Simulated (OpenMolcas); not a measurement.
Ce³⁺: multiconfigurational calculation

Ce³⁺, among 12 point charges of −1 e at 2.41 Å, cuboctahedron (Oh), whose field is part of the energies. Computed at this level: state-averaged CASSCF, active space 1 electron in the shell 4f, basis ANO-RCC-VDZP, DKH2 scalar Hamiltonian, spin-orbit coupling by RASSI with atomic mean-field integrals (OpenMolcas).

## Input file
```
&GATEWAY
Coord
1

Ce 0.0 0.0 0.0
Basis=ANO-RCC-VDZP
Group=XYZ
NoMove
AngMom=0.0 0.0 0.0
AMFI
XField
6 Angstrom 0
1.704127 1.704127 0.000000 -1.000000
1.704127 -1.704127 0.000000 -1.000000
0.000000 1.704127 1.704127 -1.000000
0.000000 1.704127 -1.704127 -1.000000
1.704127 0.000000 1.704127 -1.000000
1.704127 0.000000 -1.704127 -1.000000
&SEWARD
&RASSCF
FileOrb=start.orb
Symmetry=2
Spin=2
nActEl=1 0 0
Inactive=15 12
Ras2=0 7
CIRoot=7 7 1
SDav=7
CIMx=300
Iter=120 100
PrWF=0.3
OrbListing=Nothing
MaxOrb=0
>>> COPY $Project.JobIph JOB001
&RASSI
NrOfJobIphs=1 7
1 2 3 4 5 6 7
IphNames
JOB001
EJob
SpinOrbit
DIPRint=1.0
SOCoupling=1000.0
Subsets=2
Property=9
'ANGMOM' 1 'ANGMOM' 2 'ANGMOM' 3 'MLTPL  1' 1 'MLTPL  1' 2 'MLTPL  1' 3
'AMFI' 1 'AMFI' 2 'AMFI' 3
SOProperty=3
'ANGMOM' 1 'ANGMOM' 2 'ANGMOM' 3
```

The file start.orb holds starting orbitals from an earlier step. A driver script formed the levels outside the program, from RASSI's spin-orbit matrix and the active-space energies, averaged over the components of each term or state.

Run as:
```bash
OMP_NUM_THREADS=1 MOLCAS_MEM=2252 MOLCAS_PROJECT=a pymolcas a.inp > a.log  # once for each step of the input, in one work folder
```

## Log (extracts)
```
--- SEWARD ---
Basis set label: CE.ANO-RCC...7S6P4D2F1G.

      Electronic valence basis set:
      ------------------
      Associated Effective Charge  58.000000 au
      Associated Actual Charge     58.000000 au
      Nuclear Model: Point charge

      Shell  nPrim  nBasis  Cartesian Spherical Contaminant
         s      25       7        X
         p      22       6        X
         d      15       4                 X
         f      11       2                 X
         g       4       1                 X
                  Relativistic Douglas-Kroll-Hess integrals:
                    - DKH order of Hamiltonian: 2
                    - DKH order of Properties : 0
                  Atomic mean-field integrals
--- RASSCF ---
Wave function specifications:
      -----------------------------

      Number of closed shell electrons          54
      Number of electrons in active shells       1
      Max number of holes in RAS1 space          0
      Max nr of electrons in RAS3 space          0
      Number of inactive orbitals               27
      Number of active orbitals                  7
      Number of secondary orbitals              34
      Spin quantum number                      0.5
      State symmetry                             2
Orbital specifications:
      -----------------------

      Symmetry species                           1   2
                                                ag  au
      Frozen orbitals                            0   0
      Inactive orbitals                         15  12
      Active orbitals                            0   7
      RAS1 orbitals                              0   0
      RAS2 orbitals                              0   7
      RAS3 orbitals                              0   0
      Secondary orbitals                        21  13
      Deleted orbitals                           0   0
      Number of basis functions                 36  32
      Number of CSFs                             7
      Number of root(s) required                 7
      Iter CI   SX   CI       RASSCF       Energy    max ROT     max BLB   max BLB  Level Ln srch  Step   QN
          iter iter root      energy       change     param      element    value   shift minimum  type update
 Nr of preliminary CI iterations:   1
      Total energies have been shifted. Add                -8000.00 au
        1   1    8    0  -859.93397950    0.00E+00   5.92E-02   11  24 2 -9.79E-02*  0.62   0.00    SX    NO
        2   1    8    0  -859.95296227   -1.90E-02*  5.89E-03   14  27 1  2.38E-02*  0.71   0.00    SX    NO
        3   1    7    0  -859.95408705   -1.12E-03*  3.01E-03   12  22 2  1.12E-02*  0.71   0.00    SX    NO
        4   1    7    0  -859.95426016   -1.73E-04*  1.46E-03   11  21 2  5.26E-03*  0.71   0.00    SX    NO
        5   1    7    0  -859.95429918   -3.90E-05*  1.45E-03   11  21 2  2.63E-03*  0.71   2.00    LS   YES
        6   1    6    0  -859.95431224   -1.31E-05*  1.47E-04   11  24 2  6.63E-04*  0.71   1.01    QN   YES
        7   1    5    0  -859.95431307   -8.30E-07*  8.00E-05   12  25 2  2.66E-04*  0.71   1.54    LS   YES
        8   1    5    0  -859.95431319   -1.18E-07* -2.26E-05   12  25 1  1.09E-04*  0.71   1.00    QN   YES
        9   1    4    0  -859.95431321   -2.11E-08* -2.80E-05   12  16 2 -4.80E-05   0.71   1.40    QN   YES
       10   1    4    0  -859.95431322   -5.23E-09   8.19E-06   12  16 2 -1.58E-05   0.71   1.23    QN   YES
      Convergence after 10 iterations
       11   1    4    0  -859.95431322   -6.18E-10   8.19E-06   12  25 2 -4.59E-06   0.71   1.23    QN   YES
      Natural orbitals and occupation numbers for root  1
      sym 2:   0.000000   0.000000   0.000000   0.000000  -0.000000   0.000000   1.000000
      Natural orbitals and occupation numbers for root  2
      sym 2:   1.000000  -0.000000  -0.000000  -0.000000  -0.000000   0.000000   0.000000
      Natural orbitals and occupation numbers for root  3
      sym 2:   0.000000   0.000000   0.000000   1.000000   0.000000   0.000000   0.000000
::    RASSCF root number  1 Total energy:  -8859.95533012
::    RASSCF root number  2 Total energy:  -8859.95533012
::    RASSCF root number  3 Total energy:  -8859.95533012
::    RASSCF root number  4 Total energy:  -8859.95384468
::    RASSCF root number  5 Total energy:  -8859.95345250
::    RASSCF root number  6 Total energy:  -8859.95345250
::    RASSCF root number  7 Total energy:  -8859.95345250
--- RASSI ---
SPIN-FREE ENERGIES:
  (Shifted by EMIN (a.u.) =      -8859.9553301151)

 SF State       Relative EMIN(au)   Rel lowest level(eV)    D:o, cm**(-1)      L_eff

     1             0.0000000000        0.0000000000              0.0000         3.0
     2             0.0000000000        0.0000000000              0.0000         3.0
     3             0.0000000000        0.0000000000              0.0000         3.0
     4             0.0014854382        0.0404208339            326.0160         3.0
     5             0.0018776119        0.0510924218            412.0882         3.0
     6             0.0018776119        0.0510924218            412.0882         3.0
     7             0.0018776119        0.0510924218            412.0882         3.0
     Dipole printing threshold changed to   1.00000000E+00
Eigenvalues of complex Hamiltonian:
   -----------------------------------
  (Shifted by EMIN (a.u.) =      -8859.9553301151)

 SO State       Relative EMIN(au)   Rel lowest level(eV)    D:o, cm**(-1)     J-value

     1            -0.0057015438        0.0000000006              0.0000         2.4
     2            -0.0057015438        0.0000000006              0.0000         2.4
     3            -0.0057015438        0.0000000000              0.0000         1.4
     4            -0.0057015438        0.0000000000              0.0000         1.4
     5            -0.0046225732        0.0293602856            236.8067         2.0
     6            -0.0046225732        0.0293602856            236.8067         2.0
     7             0.0047100735        0.2833145417           2285.0859         2.8
     8             0.0047100735        0.2833145417           2285.0859         2.8
     9             0.0060167573        0.3188712179           2571.8698         2.5
    10             0.0060167573        0.3188712179           2571.8698         2.5
    11             0.0060167573        0.3188712185           2571.8698         3.1
    12             0.0060167573        0.3188712185           2571.8698         3.1
    13             0.0064003465        0.3293092131           2656.0579         2.8
    14             0.0064003465        0.3293092131           2656.0579         2.8
Weights of the five most important spin-orbit-free states for each spin-orbit state.

 SO State  Total energy (au)           Spin-free states, spin, and weights
 -------------------------------------------------------------------------------------------------------
    1        -0.005702       3 0.5  0.4694    2 0.5  0.1558    5 0.5  0.1509    7 0.5  0.1301    1 0.5  0.0893
    2        -0.005702       3 0.5  0.4692    2 0.5  0.1550    5 0.5  0.1514    7 0.5  0.1295    1 0.5  0.0902
    3        -0.005702       1 0.5  0.3860    2 0.5  0.3215    6 0.5  0.1857    7 0.5  0.0607    5 0.5  0.0392
    4        -0.005702       1 0.5  0.3871    2 0.5  0.3204    6 0.5  0.1858    7 0.5  0.0605    5 0.5  0.0392
    5        -0.004623       4 0.5  0.4459    6 0.5  0.1847    7 0.5  0.1847    5 0.5  0.1847    2 0.5  0.0000
    6        -0.004623       4 0.5  0.4459    6 0.5  0.1847    7 0.5  0.1847    5 0.5  0.1847    2 0.5  0.0000
    7         0.004710       1 0.5  0.3333    2 0.5  0.3333    3 0.5  0.3333    7 0.5  0.0000    4 0.5  0.0000
    8         0.004710       1 0.5  0.3333    2 0.5  0.3333    3 0.5  0.3333    7 0.5  0.0000    4 0.5  0.0000
    9         0.006017       5 0.5  0.3787    7 0.5  0.3256    3 0.5  0.1880    2 0.5  0.0604    1 0.5  0.0372
   10         0.006017       5 0.5  0.3787    7 0.5  0.3256    3 0.5  0.1880    2 0.5  0.0604    1 0.5  0.0372
   11         0.006017       6 0.5  0.4662    1 0.5  0.1532    7 0.5  0.1507    2 0.5  0.1300    5 0.5  0.0975
   12         0.006017       6 0.5  0.4662    1 0.5  0.1532    7 0.5  0.1507    2 0.5  0.1300    5 0.5  0.0975
```

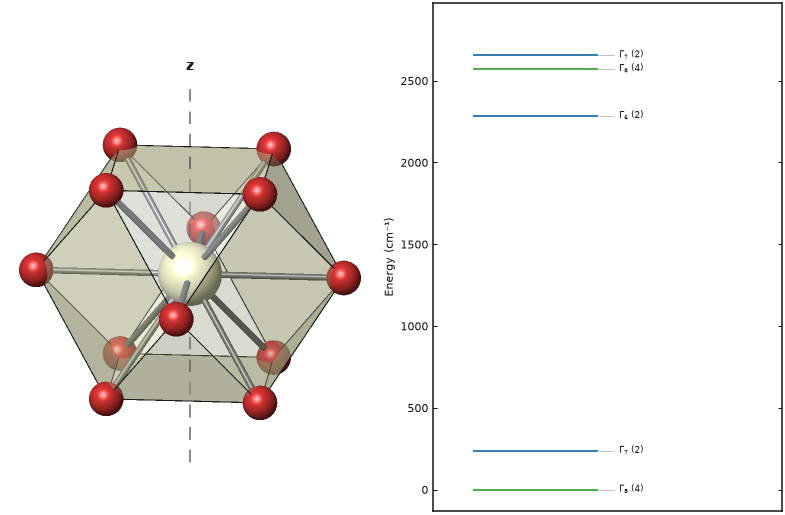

**Figure 1.** Ce³⁺ (4f) among 12 point charges of −1 e at 2.41 Å, arranged as: cuboctahedron (Oh), with its levels. Labels give the representation in O, Td, D4 or D3 as the site allows (double group for half-integer spin) where it could be assigned and, in brackets, the degeneracy; spin-free states, where drawn, share the zero of the spin-orbit levels. The ground level is Γ₈, 4-fold degenerate, 100 % from states of spin multiplicity 2, effective J = 2.51, with |mJ| = 1/2 the largest share (50 %). The next level lies at 237 cm⁻¹ (Γ₇). The lowest J multiplet spreads over 237 cm⁻¹.

## Key numbers

```tsv
quantity	value
outcome	converged
energy of the lowest spin-free term	−8859.95533 hartree
energy of the lowest spin-orbit level	−8859.96103 hartree
largest spread among components of a term	0.0 cm⁻¹
hardware	1 thread of Arm Neoverse V1, 24 GiB of memory available, shared host
wall time	2.2 s
```

## Remarks

Caveats: point charges have no covalency.
